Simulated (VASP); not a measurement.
# Ti2InC under strain, part 4 of 4

How does the pressure of Ti2InC answer to a change of volume? The bands are shown for each cell. All runs use r2SCAN. Left out of this account: 1 further run (fields: a reference on another mesh). The start is a computed cell from the Materials Project.

VASP 6.6.1; r2SCAN; plane waves and PAW (Ti_sv, In_d, C).

Still holding for the runs below: Spin-orbit coupling is off here; with elements this heavy it splits and shifts levels by tenths of an eV or more.

So far, pressure (GPa): step 2 (bands, cell as listed) 0.0530; step 3 (cell volume +4.0 %) -5.65; step 4 (cell volume +8.0 %) -10.3; step 5 (bands, sheared, principal strains -2.9, +1.0, +1.9 %) 0.326; step 6 (cell volume -4.0 %) 7.07.

**7. Bands, volume times 0.92**

The cell is scaled evenly once more. A prediction first. A parabola through the 4 pressures of evenly scaled cells so far, P = 0.07 -158.7 t +312 t² GPa with t = ln(V/V₁) and V₁ the volume at scale 1, gives 15.47 GPa at t = -0.0834.

Input file INCAR:

```
SYSTEM = Ti2InC
PREC = Accurate
ENCUT = 520
EDIFF = 1E-06
NELM = 100
ISMEAR = -1
SIGMA = 0.05
LREAL = .FALSE.
ALGO = Normal
METAGGA = R2SCAN
LASPH = .TRUE.
NBANDS = 62
LORBIT = 11
LWAVE = .FALSE.
LCHARG = .FALSE.
KPAR = 8
```

Input file POSCAR:

```
Ti2InC
1.0
    3.0496396092      0.0000000000      0.0000000000
   -1.5248198046      2.6410653740      0.0000000000
    0.0000000000      0.0000000000     13.7431792762
Ti In C
4 2 2
Direct
    0.6666666700      0.3333333300      0.5787604700
    0.6666666700      0.3333333300      0.9212395300
    0.3333333300      0.6666666700      0.0787604700
    0.3333333300      0.6666666700      0.4212395300
    0.6666666700      0.3333333300      0.2500000000
    0.3333333300      0.6666666700      0.7500000000
    0.0000000000      0.0000000000      0.5000000000
    0.0000000000      0.0000000000      0.0000000000
```

Input file KPOINTS:

```
Automatic mesh
0
Gamma
11 11 3
0 0 0
```

Input file KPOINTS_OPT:

```
Line mode
12
Line-mode
Reciprocal
  0.00000000   0.00000000   0.00000000 GAMMA
  0.50000000   0.00000000   0.00000000 M

  0.50000000   0.00000000   0.00000000 M
  0.33333333   0.33333333   0.00000000 K

  0.33333333   0.33333333   0.00000000 K
  0.00000000   0.00000000   0.00000000 GAMMA

  0.00000000   0.00000000   0.00000000 GAMMA
  0.00000000   0.00000000   0.50000000 A

  0.00000000   0.00000000   0.50000000 A
  0.50000000   0.00000000   0.50000000 L

  0.50000000   0.00000000   0.50000000 L
  0.33333333   0.33333333   0.50000000 H

  0.33333333   0.33333333   0.50000000 H
  0.00000000   0.00000000   0.50000000 A

  0.50000000   0.00000000   0.50000000 L
  0.50000000   0.00000000   0.00000000 M

  0.33333333   0.33333333   0.00000000 K
  0.33333333   0.33333333   0.50000000 H
```

PAW data sets: Ti_sv, In_d and C (PBE family, release 64).

Launch:

```
> mpirun -np 8 vasp_std
```

The program printed:

```text
[... set-up lines as in an earlier step ...]
 entering main loop
       N       E                     dE             d eps       ncg     rms          rms(c)
DAV:   1     0.108307263453E+04    0.10831E+04   -0.38148E+04  3976   0.186E+03
DAV:   2     0.426144683206E+02   -0.10405E+04   -0.99132E+03  3968   0.557E+02
DAV:   3    -0.131119957307E+03   -0.17373E+03   -0.16470E+03  4760   0.210E+02
DAV:   4    -0.155193235598E+03   -0.24073E+02   -0.23680E+02  6400   0.688E+01
DAV:   5    -0.156812497210E+03   -0.16193E+01   -0.16137E+01  5994   0.151E+01    0.362E+01
DAV:   6    -0.121663730746E+03    0.35149E+02   -0.55467E+01  5230   0.609E+01    0.891E+00
DAV:   7    -0.122649292093E+03   -0.98556E+00   -0.69294E+00  4864   0.128E+01    0.632E+00
DAV:   8    -0.122717201194E+03   -0.67909E-01   -0.64196E-01  6280   0.377E+00    0.309E+00
DAV:   9    -0.122750576522E+03   -0.33375E-01   -0.62914E-02  5502   0.133E+00    0.139E+00
DAV:  10    -0.122764555178E+03   -0.13979E-01   -0.40964E-02  5998   0.930E-01    0.224E-01
DAV:  11    -0.122765392040E+03   -0.83686E-03   -0.39688E-03  5926   0.313E-01    0.145E-01
DAV:  12    -0.122765445543E+03   -0.53504E-04   -0.59068E-04  5910   0.123E-01    0.708E-02
DAV:  13    -0.122765386288E+03    0.59255E-04   -0.77220E-05  5070   0.512E-02    0.212E-02
DAV:  14    -0.122765393463E+03   -0.71746E-05   -0.81291E-06  5054   0.190E-02    0.538E-03
DAV:  15    -0.122765393552E+03   -0.88614E-07   -0.13584E-06  3118   0.809E-03
   1 F= -.12276539E+03 E0= -.12275596E+03  d E =-.188751E-01
 Start KPOINTS_OPT (optional k-point list driver)
k-point batch [1-32\108]
       N       E                     dE             ncg
DAV:   1     0.103457240674E+05   -0.68469E+05     3984
DAV:   2    -0.223967034170E+05   -0.32742E+05     3968
DAV:   3    -0.277706785922E+05   -0.53740E+04     4582
DAV:   4    -0.285563142380E+05   -0.78564E+03     6080
DAV:   5    -0.286078007586E+05   -0.51487E+02     5962
DAV:   6    -0.286097125492E+05   -0.19118E+01     6024
DAV:   7    -0.286097773182E+05   -0.64769E-01     6098
DAV:   8    -0.286097800167E+05   -0.26984E-02     5958
DAV:   9    -0.286097801545E+05   -0.13778E-03     5538
DAV:  10    -0.286097801594E+05   -0.49516E-05     3948
DAV:  11    -0.286097801599E+05   -0.49659E-06     2854
[...]
k-point batch [97-108\108]
       N       E                     dE             ncg
DAV:   1     0.506350943311E+05   -0.38904E+05     1506
DAV:   2     0.385979688112E+05   -0.12037E+05     1494
DAV:   3     0.366329753337E+05   -0.19650E+04     1678
DAV:   4     0.363640669463E+05   -0.26891E+03     2288
DAV:   5     0.363429362791E+05   -0.21131E+02     2296
DAV:   6     0.363420600809E+05   -0.87620E+00     2304
DAV:   7     0.363420325804E+05   -0.27500E-01     2312
DAV:   8     0.363420313931E+05   -0.11873E-02     2282
DAV:   9     0.363420313418E+05   -0.51281E-04     2024
DAV:  10     0.363420313398E+05   -0.20870E-05     1594
DAV:  11     0.363420313395E+05   -0.21800E-06     1128
```

It took 3.3 min on 8 MPI ranks of Intel Xeon 6975P-C (Granite Rapids), shared host; peak memory 4 GiB; 21 min of CPU time.

Parts of OUTCAR (step 7):

```text
   ENCUT  =  520.0 eV  38.22 Ry    6.18 a.u.   5.67  5.67 25.55*2*pi/ulx,y,z

   NELECT =      82.0000    total number of electrons

 E-fermi :   9.9822

 k-point     1 :       0.0000    0.0000    0.0000
  band No.  band energies     occupation
    ...
     34       6.9323      2.00000
     35       6.9323      2.00000
     36       6.9509      2.00000
     37       6.9509      2.00000
     38       7.8224      2.00000
     39      10.7786      0.00000
     40      10.7955      0.00000
     41      10.7955      0.00000
     42      10.7971      0.00000
     43      10.7971      0.00000
    ...

  Total       10.7892936     10.7892936     10.9964951      0.0000000      0.0000000      0.0000000
  in kB      156.1668000    156.1668000    159.1658836      0.0000000      0.0000000      0.0000000
  external PRESSURE =     157.1664945 kB  Pullay stress =       0.0000000 kB

 POSITION                                       TOTAL-FORCE (eV/Angst)
 -----------------------------------------------------------------------------------
      1.52482      0.88036      7.95401         0.000000     -0.000000      0.865139
      1.52482      0.88036     12.66076         0.000000     -0.000000     -0.865139
     -0.00000      1.76071      1.08242        -0.000000      0.000000      0.865139
     -0.00000      1.76071      5.78917        -0.000000      0.000000     -0.865139
      1.52482      0.88036      3.43579        -0.000000     -0.000000      0.000000
     -0.00000      1.76071     10.30738        -0.000000      0.000000      0.000000
      0.00000      0.00000      6.87159         0.000000      0.000000      0.000000
      0.00000      0.00000      0.00000         0.000000      0.000000      0.000000
 -----------------------------------------------------------------------------------
    total drift:                               -0.000022      0.000013     -0.000000

  FREE ENERGIE OF THE ION-ELECTRON SYSTEM (eV)
  ---------------------------------------------------
  free  energy   TOTEN  =      -122.7653935517 eV

  energy  without entropy=     -122.7465184870  energy(sigma->0) =     -122.75595602

[... 4 parts as in an earlier step ...]

[... 12 further parts left out ...]
```

This step gave:

| Quantity | Value |
| --- | --- |
| free energy (TOTEN) | -122.7654 eV |
| energy at zero smearing | -122.7560 eV |
| Fermi energy | 9.982 eV |
| pressure | 15.72 GPa |

The electronic bands at the labelled points (eV, zero at the Fermi level; # counts the bands kept):

| point | #11 | #12 | #13 | #14 | #15 | #16 | #17 | #18 |
| --- | --- | --- | --- | --- | --- | --- | --- | --- |
| Γ | 0.80 | 0.81 | 0.81 | 0.81 | 0.81 | 0.92 | 1.84 | 1.84 |
| M | -1.54 | -1.47 | -1.09 | -1.08 | 2.09 | 2.31 | 2.38 | 2.66 |
| K | -1.17 | -1.16 | -1.07 | -1.07 | -0.14 | 1.35 | 1.66 | 1.66 |
| Γ | 0.80 | 0.81 | 0.81 | 0.81 | 0.81 | 0.92 | 1.84 | 1.84 |
| A | 0.81 | 0.81 | 0.81 | 0.81 | 0.86 | 0.86 | 1.88 | 1.88 |
| L | -1.50 | -1.50 | -1.08 | -1.08 | 2.24 | 2.24 | 2.46 | 2.46 |
| H | -1.29 | -1.29 | -0.94 | -0.94 | 0.56 | 0.56 | 1.49 | 1.49 |
| A | 0.81 | 0.81 | 0.81 | 0.81 | 0.86 | 0.86 | 1.88 | 1.88 |
| jump to L | -1.50 | -1.50 | -1.08 | -1.08 | 2.24 | 2.24 | 2.46 | 2.46 |
| M | -1.54 | -1.47 | -1.09 | -1.08 | 2.09 | 2.31 | 2.38 | 2.66 |
| jump to K | -1.17 | -1.16 | -1.07 | -1.07 | -0.14 | 1.35 | 1.66 | 1.66 |
| H | -1.29 | -1.29 | -0.94 | -0.94 | 0.56 | 0.56 | 1.49 | 1.49 |

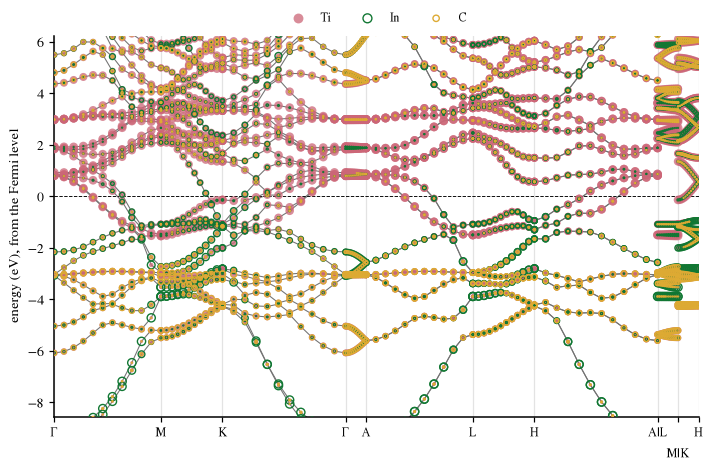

Electronic bands along the path; dots are coloured as in the legend, and their area grows with the weight.

Force by atom:

| atom | x (eV/Å) | y (eV/Å) | z (eV/Å) | size |
| --- | --- | --- | --- | --- |
| Ti1 | 0.000 | 0.000 | 0.865 | 0.865 |
| Ti2 | 0.000 | 0.000 | -0.865 | 0.865 |
| Ti3 | 0.000 | 0.000 | 0.865 | 0.865 |
| Ti4 | 0.000 | 0.000 | -0.865 | 0.865 |
| In5 | 0.000 | 0.000 | 0.000 | 0.000 |
| In6 | 0.000 | 0.000 | 0.000 | 0.000 |
| C7 | 0.000 | 0.000 | 0.000 | 0.000 |
| C8 | 0.000 | 0.000 | 0.000 | 0.000 |

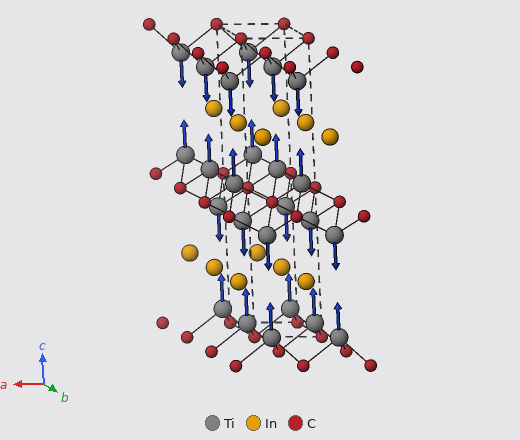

Force as arrows, the longest 0.865 eV/Å. Bonds to atoms that aren't drawn are left out. 2×3×1 cells are drawn. Some periodic images of atoms are drawn too.

 The pressure is 15.72 GPa. The parabola predicted 15.47 GPa, -0.24 GPa off.

**8. Bands, atoms displaced by up to 0.07 Å**

The atoms are moved off their sites at random, as a crude picture of disorder.

INCAR is that of step 7.

Input file POSCAR:

```
Ti2InC
1.0
    3.1355898063      0.0000000000      0.0000000000
   -1.5677949031      2.7155004281      0.0000000000
    0.0000000000      0.0000000000     14.1305132300
Ti In C
4 2 2
Direct
    0.6662240000      0.3270760000      0.5798330000
    0.6724550000      0.3455550000      0.9173770000
    0.3384250000      0.6627640000      0.0791010000
    0.3252390000      0.6638070000      0.4195820000
    0.6810840000      0.3267650000      0.2484650000
    0.3145750000      0.6698650000      0.7507960000
   -0.0013230000     -0.0116630000      0.5026350000
   -0.0061040000     -0.0025410000     -0.0039240000
```

KPOINTS is that of step 7.

KPOINTS_OPT is that of step 7.

Launch:

```
> mpirun -np 8 vasp_std
```

The program printed:

```text
[... set-up lines as in an earlier step ...]
 entering main loop
       N       E                     dE             d eps       ncg     rms          rms(c)
DAV:   1     0.106971373879E+04    0.10697E+04   -0.38349E+04 22610   0.182E+03
DAV:   2     0.398176292559E+02   -0.10299E+04   -0.98188E+03 22568   0.554E+02
DAV:   3    -0.131203078295E+03   -0.17102E+03   -0.16229E+03 26566   0.207E+02
DAV:   4    -0.155380487915E+03   -0.24177E+02   -0.23781E+02 36898   0.684E+01
DAV:   5    -0.157043609510E+03   -0.16631E+01   -0.16576E+01 34282   0.151E+01    0.320E+01
DAV:   6    -0.122294040751E+03    0.34750E+02   -0.59439E+01 29880   0.598E+01    0.875E+00
DAV:   7    -0.123305934031E+03   -0.10119E+01   -0.89466E+00 28238   0.167E+01    0.658E+00
DAV:   8    -0.123306075574E+03   -0.14154E-03   -0.38623E+00 31754   0.923E+00    0.508E+00
DAV:   9    -0.123098756993E+03    0.20732E+00   -0.13111E+00 31132   0.504E+00    0.220E+00
DAV:  10    -0.123120830368E+03   -0.22073E-01   -0.22838E-01 29536   0.275E+00    0.848E-01
DAV:  11    -0.123133672220E+03   -0.12842E-01   -0.60375E-02 33494   0.199E+00    0.579E-01
DAV:  12    -0.123129770972E+03    0.39012E-02   -0.24131E-02 29278   0.155E+00    0.195E-01
DAV:  13    -0.123130074888E+03   -0.30392E-03   -0.49416E-03 31454   0.476E-01    0.114E-01
DAV:  14    -0.123130329691E+03   -0.25480E-03   -0.28422E-03 33226   0.254E-01    0.106E-01
DAV:  15    -0.123130217264E+03    0.11243E-03   -0.11601E-03 35616   0.138E-01    0.515E-02
DAV:  16    -0.123130204970E+03    0.12294E-04   -0.10940E-04 28558   0.699E-02    0.154E-02
DAV:  17    -0.123130203542E+03    0.14282E-05   -0.12489E-05 31554   0.204E-02    0.105E-02
DAV:  18    -0.123130203029E+03    0.51305E-06   -0.91978E-07 14820   0.899E-03
   1 F= -.12313020E+03 E0= -.12311935E+03  d E =-.217061E-01
 Start KPOINTS_OPT (optional k-point list driver)
k-point batch [1-108\108]
       N       E                     dE             ncg
DAV:   1     0.303191596363E+05   -0.21077E+06    13470
DAV:   2    -0.793413716111E+05   -0.10966E+06    13400
DAV:   3    -0.970866906978E+05   -0.17745E+05    15568
DAV:   4    -0.996661778409E+05   -0.25795E+04    20178
DAV:   5    -0.998434224399E+05   -0.17724E+03    19864
DAV:   6    -0.998504667197E+05   -0.70443E+01    20618
DAV:   7    -0.998507175821E+05   -0.25086E+00    20230
DAV:   8    -0.998507276424E+05   -0.10060E-01    20374
DAV:   9    -0.998507281636E+05   -0.52121E-03    17870
DAV:  10    -0.998507281822E+05   -0.18599E-04    13058
DAV:  11    -0.998507281841E+05   -0.18940E-05     9844
DAV:  12    -0.998507281850E+05   -0.87035E-06     8356
```

Elapsed: 9 min, on 8 MPI ranks; peak memory 13 GiB; 58 min of CPU time.

From OUTCAR (step 8):

```text
   NELECT =      82.0000    total number of electrons

 E-fermi :   8.9899

 k-point     1 :       0.0000    0.0000    0.0000
  band No.  band energies     occupation
    ...
     34       6.2574      2.00000
     35       6.2952      2.00000
     36       6.3172      2.00000
     37       6.3858      2.00000
     38       7.0642      2.00000
     39       9.5319      0.00004
     40       9.6949      0.00000
     41       9.7814      0.00000
     42       9.7888      0.00000
     43       9.7995      0.00000
    ...

  Total       -0.5048535     -0.4054618     -1.1314623      0.1834664      0.4333608     -0.4538768
  in kB       -6.7227794     -5.3992510    -15.0668904      2.4430927      5.7707621     -6.0439595
  external PRESSURE =      -9.0629736 kB  Pullay stress =       0.0000000 kB

 POSITION                                       TOTAL-FORCE (eV/Angst)
 -----------------------------------------------------------------------------------
      1.57622      0.88818      8.19334        -0.061299     -0.076235     -0.126850
      1.56678      0.93835     12.96301        -0.125699     -0.407098      0.636176
      0.02208      1.79974      1.11774        -0.257229      0.077150     -0.826016
     -0.02090      1.80257      5.92891         0.353409     -0.180582      0.584242
      1.62330      0.88733      3.51094        -0.112123      0.007632      0.104622
     -0.06383      1.81902     10.60913         0.146638     -0.003064     -0.266537
      1.58193      2.68383      7.10249        -0.293151      0.294794     -0.533771
      1.55264      2.70860     14.07507         0.349454      0.287404      0.428136
 -----------------------------------------------------------------------------------
    total drift:                                0.000553      0.000999      0.000618

  FREE ENERGIE OF THE ION-ELECTRON SYSTEM (eV)
  ---------------------------------------------------
  free  energy   TOTEN  =      -123.1302030287 eV

  energy  without entropy=     -123.1084969559  energy(sigma->0) =     -123.11934999

[... 5 parts as in an earlier step ...]

[... 12 further parts left out ...]
```

This step gave:

* SCF cycles: 18
* irreducible k-points: 182
* symmetry operations: 1
* free energy (TOTEN): -123.1302 eV
* energy at zero smearing: -123.1193 eV
* Fermi energy: 8.990 eV
* pressure: -0.9063 GPa

Electronic bands along the path, in eV, zero at the Fermi level; # counts the bands kept:

| point | #11 | #12 | #13 | #14 | #15 | #16 | #17 | #18 |
| --- | --- | --- | --- | --- | --- | --- | --- | --- |
| Γ | 0.54 | 0.71 | 0.79 | 0.80 | 0.81 | 0.83 | 1.57 | 1.61 |
| M | -1.36 | -1.26 | -1.09 | -1.05 | 1.89 | 2.02 | 2.15 | 2.31 |
| K | -1.15 | -1.12 | -1.03 | -1.01 | -0.07 | 1.14 | 1.50 | 1.56 |
| Γ | 0.54 | 0.71 | 0.79 | 0.80 | 0.81 | 0.83 | 1.57 | 1.61 |
| A | 0.61 | 0.67 | 0.79 | 0.80 | 0.81 | 0.83 | 1.59 | 1.62 |
| L | -1.33 | -1.30 | -1.08 | -1.05 | 2.01 | 2.05 | 2.13 | 2.17 |
| H | -1.24 | -1.22 | -0.95 | -0.92 | 0.46 | 0.57 | 1.37 | 1.42 |
| A | 0.61 | 0.67 | 0.79 | 0.80 | 0.81 | 0.83 | 1.59 | 1.62 |
| jump to L | -1.33 | -1.30 | -1.08 | -1.05 | 2.01 | 2.05 | 2.13 | 2.17 |
| M | -1.36 | -1.26 | -1.09 | -1.05 | 1.89 | 2.02 | 2.15 | 2.31 |
| jump to K | -1.15 | -1.12 | -1.03 | -1.01 | -0.07 | 1.14 | 1.50 | 1.56 |
| H | -1.24 | -1.22 | -0.95 | -0.92 | 0.46 | 0.57 | 1.37 | 1.42 |

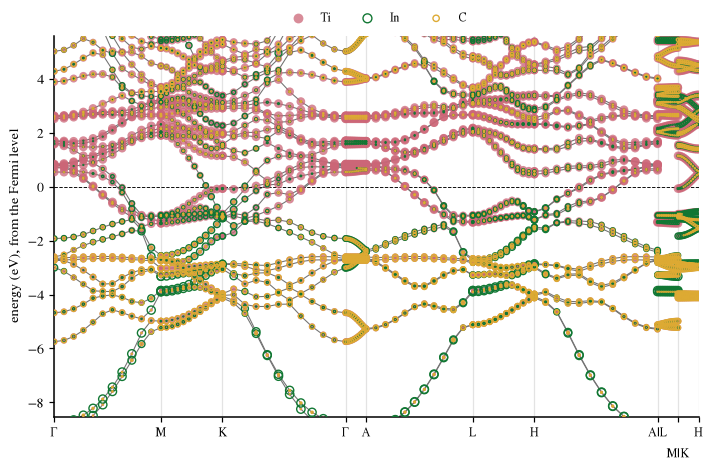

Electronic bands along the path; dots are coloured as in the legend, and their area grows with the weight.

Force by atom:

| atom | x (eV/Å) | y (eV/Å) | z (eV/Å) | size |
| --- | --- | --- | --- | --- |
| Ti1 | -0.061 | -0.076 | -0.127 | 0.160 |
| Ti2 | -0.126 | -0.407 | 0.636 | 0.766 |
| Ti3 | -0.257 | 0.077 | -0.826 | 0.869 |
| Ti4 | 0.353 | -0.181 | 0.584 | 0.706 |
| In5 | -0.112 | 0.008 | 0.105 | 0.154 |
| In6 | 0.147 | -0.003 | -0.267 | 0.304 |
| C7 | -0.293 | 0.295 | -0.534 | 0.677 |
| C8 | 0.349 | 0.287 | 0.428 | 0.623 |

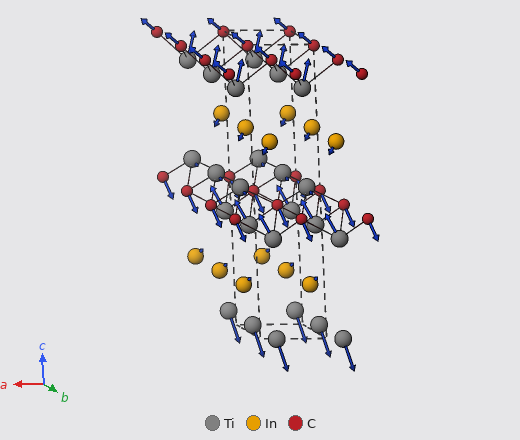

Force as arrows, the longest 0.869 eV/Å. Bonds to atoms that aren't drawn are left out. 2×3×1 cells are drawn. Some periodic images of atoms are drawn too.

 The pressure is -0.91 GPa, and the symmetry operations fall from 24 to 1.

**9. Side by side**

| cell | mesh | pressure (GPa) | gap (eV) |
| --- | --- | --- | --- |
| cell as listed | 11×11×3 | 0.05 | none |
| volume times 1.04 | 11×11×3 | -5.65 | none |
| volume times 1.08 | 11×11×3 | -10.30 | none |
| sheared, principal strains -2.9, +1.0, +1.9 % | 11×11×3 | 0.33 | none |
| volume times 0.96 | 11×11×3 | 7.07 | none |
| volume times 0.92 | 11×11×3 | 15.72 | none |
| atoms displaced by up to 0.07 Å | 11×11×3 | -0.91 | none |

**10. What came out**

| Property | Result |
| --- | --- |
| pressure, cell as listed | 0.0530 GPa |
| pressure, volume times 1.04 | -5.65 GPa |
| pressure, volume times 1.08 | -10.3 GPa |
| pressure, sheared, principal strains -2.9, +1.0, +1.9 % | 0.326 GPa |
| pressure, volume times 0.96 | 7.07 GPa |
| pressure, volume times 0.92 | 15.7 GPa |
| pressure, atoms displaced by up to 0.07 Å | -0.906 GPa |
| bulk modulus at the listed volume, shape and positions held | 160 GPa |

What this shows: The slope of pressure against ln V at the listed volume gives a bulk modulus of 160 GPa at fixed shape and positions, an upper bound since the atoms bear forces. The atoms were not relaxed in the changed cells. Spin-orbit coupling is left out, and with elements this heavy it would split and shift bands near the Fermi level.

[Lines on the potential files, build, host, timing and source positions are cut from VASP's logs without a mark.]

[Logs are printed without paths, hosts, clocks, repeated set-up lines and the standing remarks that a program may print on its own settings, such as how far it seeks lower states.]

[Hosts, paths, dates, database ids (printed as entryN), source tags and the programs' standing remarks are cut or masked in the printed files.]

[A measured line is paired with the nearest computed mode of its activity, which favours agreement.]

[In band tables of VASP the shares of atoms and orbitals are scaled to a sum of 1 inside the atoms' spheres.]
